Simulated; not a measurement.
**Geometry relaxation, with input and output: LiB6N6 (charge +1) (part 1 of 2)**

The run: geometry relaxation of LiB6N6 (defect cell, 13 atoms in the cell, total charge +1). Method and program: DFT LDA+D3(BJ), scalar-relativistic, plane waves, PAW, PAW set soft_1, no spin polarisation.

The structure derives from a Materials Project entry.

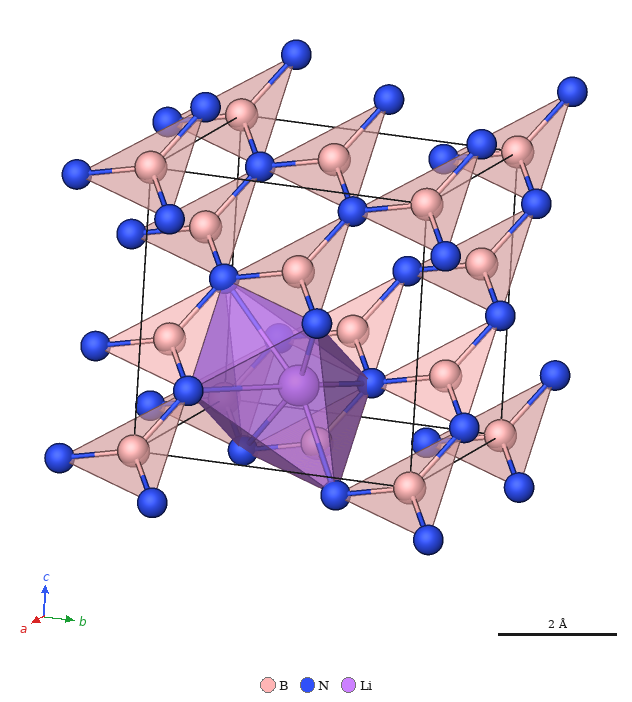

Figure 1. The structure as given in the input (polyhedral view of the cell of the calculation, seen slightly off an axis; polyhedra are completed across the faces of the cell).

**Input file**
```yaml
crystal:
  lattice:
    - [-1.2408931374, 3.5821499345, -2.9841496014]
    - [3.7226794122, 0.7164299869, 2.9841496014]
    - [2.4817862748, -2.8657199476, -2.9841496014]
  atoms:
    - { symbol: B, position: [0.3332959209, 1.60339e-05, 0.6666239096] }
    - { symbol: B, position: [0.6666292542, 1.60339e-05, 0.3332905763] }
    - { symbol: B, position: [0.9999625876, 1.60339e-05, 0.9999572429] }
    - { symbol: B, position: [0.8332959209, 0.5000160339, 0.6666239096] }
    - { symbol: B, position: [0.1666292542, 0.5000160339, 0.3332905763] }
    - { symbol: B, position: [0.4999625876, 0.5000160339, 0.9999572429] }
    - { symbol: "N", position: [0.9455322458, 0.1662004661, 0.2234654237] }
    - { symbol: "N", position: [0.2788655791, 0.1662004661, 0.8901320904] }
    - { symbol: "N", position: [0.6121989124, 0.1662004661, 0.5567987571] }
    - { symbol: "N", position: [0.4455322458, 0.6662004661, 0.2234654237] }
    - { symbol: "N", position: [0.7788655791, 0.6662004661, 0.8901320904] }
    - { symbol: "N", position: [0.1121989124, 0.6662004661, 0.5567987571] }
    - { symbol: Li, position: [0.7499625876, 0.5000160339, 1.2499572429] }
total_charge: 1
basis:
  ecutwfc: 420
kpoints:
  mp_grid: { grid: [6, 6, 4] }
hamiltonian:
  xc: lda
  pseudopotentials: { kind: paw, paw: { folder: soft_1 } }
  dispersion: d3bj
scf:
  occupations: { method: gaussian, width: 0.05 }
output:
  forces: true
  stress: true
  eigenvalues: true
  write_density: true
  write_potential: true
  elf: true
  volumetric_format: npy
relax:
  adjacent_minimum: "off"
  f_tol: 0.03
  max_steps: 40
```

Machine: 4 threads of Intel Xeon (Sapphire Rapids), 32 GiB of memory available, shared host.

Launch command:
```bash
dft run input.yaml --threads 4 --pin off --max-ram 8192MiB --backend cpu --events-out ev --progress --plain --runs-dir out
```

**The program's output**
```
Warning: [file] the record states the generating functional pbe (its physics header spells it `PBE`), which answers neither for hamiltonian.xc's functional nor for the lda family's — results may be inconsistent (PPs are generated against a specific XC)
Warning: [file] the record states the generating functional pbe (its physics header spells it `PBE`), which answers neither for hamiltonian.xc's functional nor for the lda family's — results may be inconsistent (PPs are generated against a specific XC)
Warning: [file] the record states the generating functional pbe (its physics header spells it `PBE`), which answers neither for hamiltonian.xc's functional nor for the lda family's — results may be inconsistent (PPs are generated against a specific XC)
Warning: the engine holds no damping parameters fitted to this dispersion correction and functional, so the run takes those fitted to pbe (hamiltonian.dispersion, under Limitations)
Warning: output.stress: scf.convergence.dr2_threshold = 1e-7 eV (the SCF's general default) is looser than the 1.3e-9 eV advised for a printed stress (1e-10 eV for each atom of the cell: 13). What an SCF threshold leaves in a stress goes as its square root, and in the free energy as the threshold itself, and one threshold admits the most on a small cell: of the crystals measured, under no hybrid functional and no lock of the moments, on runs that ended without the residual-converged pass, on stresses that held no estimate of that error, the worst erred by over 100 MPa in a component at 1e-7 eV an atom and by under 5 at 1e-10. Every solve of this run answers to scf.convergence.dr2_threshold, and the tensor of one is reported: a single SCF on the reported geometry and on this run's grids (its basis.xc_grid and basis.ecutrho_ratio typed), with scf.convergence.dr2_threshold at 1.3e-9 eV or tighter, prints it and tightens no other solve. Else set scf.convergence.dr2_threshold to 1.3e-9 eV or tighter. The threshold is an SCF's pass mark: one that does not reach it within its budget of iterations ends unconverged, or closes short of it on a stop that the run arms, and scf.convergence.dr2_threshold's page says what that costs each kind of run
Engine: dft, x86_64-unknown-linux-gnu
Pseudopotentials: kind: paw
Pseudopotential: B, paw, valence charge 3, recommended cutoff 420 eV (normal), [file]
Pseudopotential: N, paw, valence charge 5, recommended cutoff 420 eV (normal), [file]
Pseudopotential: Li, paw, valence charge 3, recommended cutoff 420 eV (normal), [file]
Functional definition: SPW92
  exchange = slater_x
  correlation = pw_c
Crystal: 13 atoms, lattice volume = 95.506 Å³
Basis set: ecut = 420 eV, 1853 PW (Γ)
Bands: 38, of which v1, the nominal top of the filled ones, is band 25 counted from 1 (24 counted from 0)
Symmetry: 1 space group operations
Space group: P1 (ITA 1), of the structure as read, at distance tolerance 4.6e-5 Å
k-points: 76 of 144 (time reversal used)
Non-local potential: B, projectors of the file, l = 0: 2, l = 1: 2, l = 2: 1
Non-local potential: N, projectors of the file, l = 0: 2, l = 1: 2, l = 2: 1
Non-local potential: Li, projectors of the file, l = 0: 3, l = 1: 2, l = 2: 1
PAW form: soft (Blöchl's): semilocal exchange-correlation on the pseudo side does not see the compensation charge
PAW frozen core: B, regenerated for the run's functional, and the local potential with it (the file was generated under x = pbe(κ = 0.804, μ = 0.2195149727645171), c = pbe(β = 0.06672455060314922))
PAW frozen core: N, regenerated for the run's functional, and the local potential with it (the file was generated under x = pbe(κ = 0.804, μ = 0.2195149727645171), c = pbe(β = 0.06672455060314922))
PAW one-centre angular grid: B, 110 points (default); XC on 64 Gauss nodes
PAW one-centre angular grid: N, 110 points (default); XC on 64 Gauss nodes
PAW one-centre angular grid: Li, 110 points (default); XC on 64 Gauss nodes
Initial density: superposition of atomic densities (chi_scale 0.1, normalization cell, long waves kept (reshape's long-wave potential 0.03 eV rms))
Initial wavefunctions: pseudopotential atomic-orbital guess
Functional: x = slater, c = lda
SCF iter   1: F=—  HF=-3380.023550 eV  |F-HF|=—  |Δ(HF+E_count)|=         —  Δρ=1.70e-1  dr2=2.71e1  ethr=3.10e-3  ⟨swp⟩=6.2  Hψ=13893  notcnv=0  defer=110
preconditioner: auto → Resta (q_TF=auto, 2.449 Å⁻¹)  ε∞=3.3  [insulator: Δε(μ)=5.215 eV  Ē_g=17.372 eV  σ=0.050 eV  W_gap=1.00  n_scr=20 (ndim 8)  ℏωp=26.3 eV  f_vac=0.000  D(μ)=0.00/eV (n_scr^D=0)  ε∞_Penn≈3.3]
SCF iter   2: F=—  HF=-3371.139362 eV  |F-HF|=—  |Δ(HF+E_count)|=    8.88e0  Δρ=6.81e-2  dr2=3.98e0  ethr=3.10e-3  ⟨swp⟩=4.0  Hψ=7356  notcnv=0  defer=612
SCF iter   3: F=—  HF=-3369.624272 eV  |F-HF|=—  |Δ(HF+E_count)|=    1.52e0  Δρ=2.44e-2  dr2=6.27e-1  ethr=3.10e-3  ⟨swp⟩=2.6  Hψ=4641  notcnv=0  defer=609
SCF iter   4: F=—  HF=-3369.369653 eV  |F-HF|=—  |Δ(HF+E_count)|=   2.55e-1  Δρ=3.91e-3  dr2=1.15e-2  ethr=1.25e-3  ⟨swp⟩=2.8  Hψ=5209  notcnv=0  defer=594
SCF iter   5: F=—  HF=-3369.370582 eV  |F-HF|=—  |Δ(HF+E_count)|=   9.29e-4  Δρ=1.41e-3  dr2=1.62e-3  ethr=2.31e-5  ⟨swp⟩=2.4  Hψ=4428  notcnv=0  defer=594
SCF iter   6: F=—  HF=-3369.370547 eV  |F-HF|=—  |Δ(HF+E_count)|=   3.47e-5  Δρ=5.94e-4  dr2=3.02e-4  ethr=3.25e-6  ⟨swp⟩=2.0  Hψ=4117  notcnv=0  defer=594
SCF iter   7: F=-3369.370485 eV  HF=-3369.370483 eV  |F-HF|=1.77e-6  |Δ(HF+E_count)|=   6.40e-5  Δρ=9.09e-5  dr2=3.89e-6  ethr=4.50e-8  ⟨swp⟩=18.4  Hψ=29648  notcnv=0
SCF 1 converged in 7 iterations: F = -3369.370485 eV  dr2 = 3.89e-6
  greatest PAW one-centre occupation: 1.001 electrons in one spin orbital (limit 2), on the Li atom at site 12 (counted from 0), in its partial waves of l = 0
relax step   1: F+E_penalty+E_count = -3369.37048501 eV  Δ(F+E_penalty+E_count) = +0.000e0 eV  max|allowed force component| = 7.434e0 eV/Å  Δτ_max = 0.0000 Å  (7 SCF iters, dr2 threshold 2.25e-5 eV, accepted)
Initial density: handed on by an earlier stage of this run
Initial wavefunctions: those handed on with the density
iter 1 solved again at ethr=2.63e-4 eV; its pass at ethr=3.10e-3 eV (dr2=1.31e-1 eV) is discarded
SCF iter   1: F=—  HF=-3370.349133 eV  |F-HF|=—  |Δ(HF+E_count)|=         —  Δρ=1.52e-2  dr2=1.31e-1  ethr=2.63e-4  ⟨swp⟩=1.4  Hψ=11466  notcnv=0  defer=592
preconditioner: auto → Resta (q_TF=auto, 2.449 Å⁻¹)  ε∞=3.6  [insulator: Δε(μ)=3.810 eV  Ē_g=16.198 eV  σ=0.050 eV  W_gap=1.00  n_scr=20 (ndim 8)  ℏωp=26.3 eV  f_vac=0.000  D(μ)=0.00/eV (n_scr^D=0)  ε∞_Penn≈3.6]
SCF iter   2: F=—  HF=-3370.317357 eV  |F-HF|=—  |Δ(HF+E_count)|=   3.18e-2  Δρ=7.73e-3  dr2=3.06e-2  ethr=2.62e-4  ⟨swp⟩=2.7  Hψ=3520  notcnv=0  defer=592
SCF iter   3: F=—  HF=-3370.309693 eV  |F-HF|=—  |Δ(HF+E_count)|=   7.66e-3  Δρ=1.32e-3  dr2=1.39e-3  ethr=6.13e-5  ⟨swp⟩=2.4  Hψ=4016  notcnv=0  defer=592
SCF iter   4: F=—  HF=-3370.309381 eV  |F-HF|=—  |Δ(HF+E_count)|=   3.11e-4  Δρ=3.36e-4  dr2=1.03e-4  ethr=2.77e-6  ⟨swp⟩=2.1  Hψ=4300  notcnv=0  defer=592
SCF iter   5: F=-3370.309372 eV  HF=-3370.309373 eV  |F-HF|=1.53e-6  |Δ(HF+E_count)|=   7.95e-6  Δρ=7.13e-5  dr2=6.01e-6  ethr=2.00e-7  ⟨swp⟩=15.8  Hψ=24957  notcnv=0
SCF 2 converged in 5 iterations: F = -3370.309372 eV  dr2 = 6.01e-6
relax step   2: F+E_penalty+E_count = -3370.30937186 eV  Δ(F+E_penalty+E_count) = -9.389e-1 eV  max|allowed force component| = 3.664e0 eV/Å  Δτ_max = 0.1341 Å  (5 SCF iters, dr2 threshold 1.00e-4 eV, accepted)
iter 1 solved again at ethr=1.29e-3 eV; its pass at ethr=3.10e-3 eV (dr2=6.47e-1 eV) is discarded
SCF iter   1: F=—  HF=-3370.863572 eV  |F-HF|=—  |Δ(HF+E_count)|=         —  Δρ=2.72e-2  dr2=6.50e-1  ethr=1.29e-3  ⟨swp⟩=1.0  Hψ=11428  notcnv=0  defer=586
preconditioner: auto → Resta (q_TF=auto, 2.449 Å⁻¹)  ε∞=3.7  [insulator: Δε(μ)=3.838 eV  Ē_g=16.112 eV  σ=0.050 eV  W_gap=1.00  n_scr=20 (ndim 8)  ℏωp=26.3 eV  f_vac=0.000  D(μ)=0.00/eV (n_scr^D=0)  ε∞_Penn≈3.7]
SCF iter   2: F=—  HF=-3370.663964 eV  |F-HF|=—  |Δ(HF+E_count)|=   2.00e-1  Δρ=1.25e-2  dr2=1.34e-1  ethr=1.29e-3  ⟨swp⟩=3.0  Hψ=4135  notcnv=0  defer=586
SCF iter   3: F=—  HF=-3370.616303 eV  |F-HF|=—  |Δ(HF+E_count)|=   4.77e-2  Δρ=1.92e-3  dr2=2.50e-3  ethr=2.67e-4  ⟨swp⟩=2.4  Hψ=4134  notcnv=0  defer=586
SCF iter   4: F=—  HF=-3370.615793 eV  |F-HF|=—  |Δ(HF+E_count)|=   5.10e-4  Δρ=6.47e-4  dr2=2.56e-4  ethr=5.00e-6  ⟨swp⟩=2.0  Hψ=4519  notcnv=0  defer=586
SCF iter   5: F=—  HF=-3370.615767 eV  |F-HF|=—  |Δ(HF+E_count)|=   2.60e-5  Δρ=1.45e-4  dr2=1.65e-5  ethr=2.00e-7  ⟨swp⟩=16.1  Hψ=26366  notcnv=0
SCF iter   6: F=-3370.615766 eV  HF=-3370.615768 eV  |F-HF|=1.42e-6  |Δ(HF+E_count)|=   3.00e-7  Δρ=5.06e-5  dr2=2.06e-6  ethr=3.30e-8  ⟨swp⟩=11.5  Hψ=20428  notcnv=0
SCF 3 converged in 6 iterations: F = -3370.615766 eV  dr2 = 2.06e-6
relax step   3: F+E_penalty+E_count = -3370.61576628 eV  Δ(F+E_penalty+E_count) = -3.064e-1 eV  max|allowed force component| = 2.235e0 eV/Å  Δτ_max = 0.1380 Å  (6 SCF iters, dr2 threshold 1.00e-4 eV, accepted)
iter 1 solved again at ethr=3.51e-4 eV; its pass at ethr=3.10e-3 eV (dr2=1.76e-1 eV) is discarded
SCF iter   1: F=—  HF=-3370.869244 eV  |F-HF|=—  |Δ(HF+E_count)|=         —  Δρ=1.41e-2  dr2=1.76e-1  ethr=3.51e-4  ⟨swp⟩=1.0  Hψ=11407  notcnv=0  defer=594
preconditioner: auto → Resta (q_TF=auto, 2.449 Å⁻¹)  ε∞=3.7  [insulator: Δε(μ)=3.821 eV  Ē_g=16.086 eV  σ=0.050 eV  W_gap=1.00  n_scr=20 (ndim 8)  ℏωp=26.3 eV  f_vac=0.000  D(μ)=0.00/eV (n_scr^D=0)  ε∞_Penn≈3.7]
SCF iter   2: F=—  HF=-3370.827809 eV  |F-HF|=—  |Δ(HF+E_count)|=   4.14e-2  Δρ=7.04e-3  dr2=4.34e-2  ethr=3.51e-4  ⟨swp⟩=3.0  Hψ=4584  notcnv=0  defer=594
SCF iter   3: F=—  HF=-3370.816200 eV  |F-HF|=—  |Δ(HF+E_count)|=   1.16e-2  Δρ=1.64e-3  dr2=3.01e-3  ethr=8.68e-5  ⟨swp⟩=2.0  Hψ=4613  notcnv=0  defer=595
SCF iter   4: F=—  HF=-3370.815443 eV  |F-HF|=—  |Δ(HF+E_count)|=   7.58e-4  Δρ=4.73e-4  dr2=2.12e-4  ethr=6.02e-6  ⟨swp⟩=2.2  Hψ=4290  notcnv=0  defer=596
SCF iter   5: F=-3370.815409 eV  HF=-3370.815410 eV  |F-HF|=4.10e-7  |Δ(HF+E_count)|=   3.32e-5  Δρ=9.78e-5  dr2=8.08e-6  ethr=2.00e-7  ⟨swp⟩=16.2  Hψ=25500  notcnv=0
SCF 4 converged in 5 iterations: F = -3370.815409 eV  dr2 = 8.08e-6
relax step   4: F+E_penalty+E_count = -3370.81540927 eV  Δ(F+E_penalty+E_count) = -1.996e-1 eV  max|allowed force component| = 1.219e-1 eV/Å  Δτ_max = 0.1772 Å  (5 SCF iters, dr2 threshold 1.00e-4 eV, accepted)
SCF iter   1: F=—  HF=-3370.825095 eV  |F-HF|=—  |Δ(HF+E_count)|=         —  Δρ=4.75e-3  dr2=1.91e-2  ethr=4.63e-4  ⟨swp⟩=3.1  Hψ=6761  notcnv=0  defer=591
preconditioner: auto → Resta (q_TF=auto, 2.449 Å⁻¹)  ε∞=3.7  [insulator: Δε(μ)=3.848 eV  Ē_g=16.090 eV  σ=0.050 eV  W_gap=1.00  n_scr=20 (ndim 8)  ℏωp=26.3 eV  f_vac=0.000  D(μ)=0.00/eV (n_scr^D=0)  ε∞_Penn≈3.7]
SCF iter   2: F=—  HF=-3370.821603 eV  |F-HF|=—  |Δ(HF+E_count)|=   3.49e-3  Δρ=2.44e-3  dr2=4.94e-3  ethr=3.82e-5  ⟨swp⟩=1.0  Hψ=3496  notcnv=0  defer=592
SCF iter   3: F=—  HF=-3370.820648 eV  |F-HF|=—  |Δ(HF+E_count)|=   9.55e-4  Δρ=7.24e-4  dr2=5.56e-4  ethr=9.89e-6  ⟨swp⟩=2.0  Hψ=4192  notcnv=0  defer=592
SCF iter   4: F=—  HF=-3370.820505 eV  |F-HF|=—  |Δ(HF+E_count)|=   1.43e-4  Δρ=1.74e-4  dr2=2.83e-5  ethr=1.11e-6  ⟨swp⟩=2.0  Hψ=3811  notcnv=0  defer=592
SCF iter   5: F=—  HF=-3370.820502 eV  |F-HF|=—  |Δ(HF+E_count)|=   2.81e-6  Δρ=4.09e-5  dr2=1.10e-6  ethr=5.67e-8  ⟨swp⟩=2.9  Hψ=4184  notcnv=0  defer=592
SCF iter   6: F=-3370.820502 eV  HF=-3370.820502 eV  |F-HF|=3.17e-8  |Δ(HF+E_count)|=   1.66e-7  Δρ=8.70e-6  dr2=6.99e-8  ethr=1.86e-9  ⟨swp⟩=16.2  Hψ=22106  notcnv=0
SCF 5 converged in 6 iterations: F = -3370.820502 eV  dr2 = 6.99e-8
relax step   5: F+E_penalty+E_count = -3370.82050201 eV  Δ(F+E_penalty+E_count) = -5.093e-3 eV  max|allowed force component| = 2.833e-2 eV/Å  Δτ_max = 0.0715 Å  (6 SCF iters, dr2 threshold 9.28e-7 eV, accepted)
iter 1 solved again at ethr=1.40e-10 eV; its pass at ethr=3.10e-3 eV (dr2=6.99e-8 eV) is discarded
SCF iter   1: F=—  HF=-3370.820502 eV  |F-HF|=—  |Δ(HF+E_count)|=         —  Δρ=8.70e-6  dr2=6.99e-8  ethr=1.40e-10  ⟨swp⟩=1.0  Hψ=7600  notcnv=0
preconditioner: auto → Resta (q_TF=auto, 2.449 Å⁻¹)  ε∞=3.7  [insulator: Δε(μ)=3.843 eV  Ē_g=16.086 eV  σ=0.050 eV  W_gap=1.00  n_scr=20 (ndim 8)  ℏωp=26.3 eV  f_vac=0.000  D(μ)=0.00/eV (n_scr^D=0)  ε∞_Penn≈3.7]
SCF iter   2: F=-3370.820502 eV  HF=-3370.820502 eV  |F-HF|=1.61e-9  |Δ(HF+E_count)|=   7.05e-9  Δρ=3.32e-6  dr2=1.27e-8  ethr=1.40e-10  ⟨swp⟩=7.9  Hψ=13977  notcnv=0
SCF 6 converged in 2 iterations: F = -3370.820502 eV  dr2 = 1.27e-8
relax step   6: F+E_penalty+E_count = -3370.82050204 eV  Δ(F+E_penalty+E_count) = -2.622e-8 eV  max|allowed force component| = 2.833e-2 eV/Å  Δτ_max = 0.0000 Å  (2 SCF iters, accepted)
```

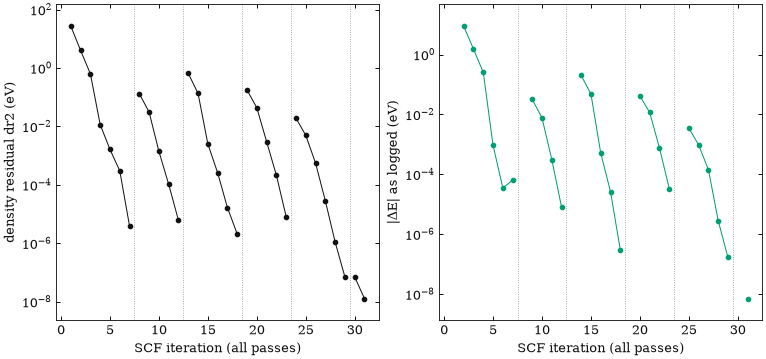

Figure 2. Convergence of the self-consistent field: density residual dr2 and size of the energy change against the SCF iteration. The dotted lines part the SCF passes of the relaxation: geometry steps, rejected trials and re-solves on a re-selected basis. The 6 passes take 2 to 7 iterations each, 31 in all.

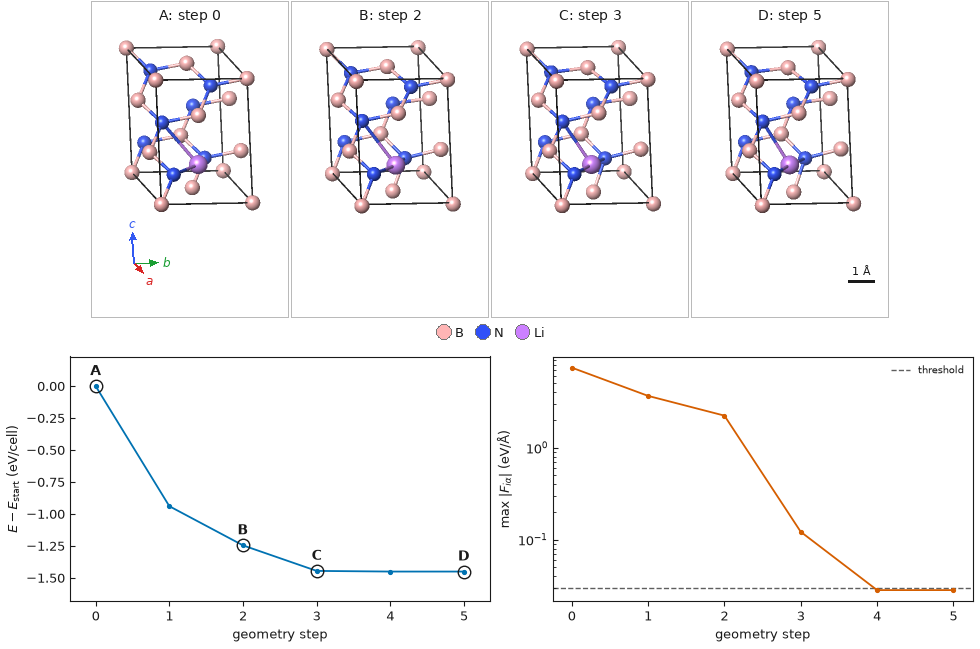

Figure 3. Frames of the relaxation (ball-and-stick view of the cell of the calculation, seen slightly off an axis) above the curves, on which the letters mark them (the first geometry is step 0 here and step 1 in the log).

The LDA+D3(BJ) relaxation behind this (13 atoms in its input) took 29 s of wall time on 4 threads of Intel Xeon Platinum 8488C (Sapphire Rapids). The machine was shared, and the program was a development build.
